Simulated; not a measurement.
# Band structure of FeNi₃ by spin

Awaruite (FeNi₃) in the cubic space group Pm3̄m, with a = 3.545 Å. Computed with PBE (a plane-wave cutoff of 2400 eV and 10 × 10 × 10 k-points). The cell of 4 atoms carries a moment of 4.80 μB. Zero is the Fermi level, the same for both spins.

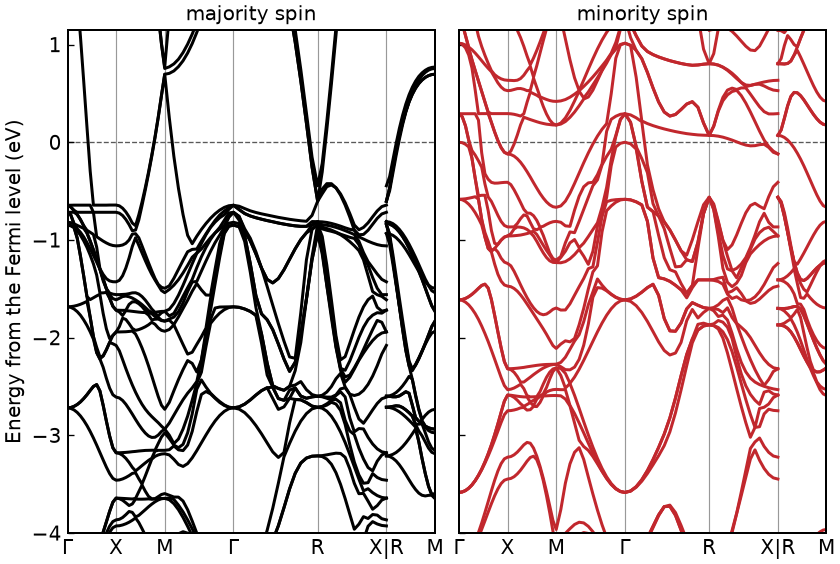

Four majority bands cross the Fermi level. Five minority bands cross the Fermi level. The bands are those of this one magnetic state; whether another order of the moments lies lower isn't tested here.

Cost of the run (SCF, bands and DOS, PBE, spin-polarised, FeNi3, 4 atoms, k-mesh 10×10×10, cutoff 2400 eV, dense mesh 18×18×18): 5.8 min of wall time on 2 threads of Arm Neoverse V1, shared host.
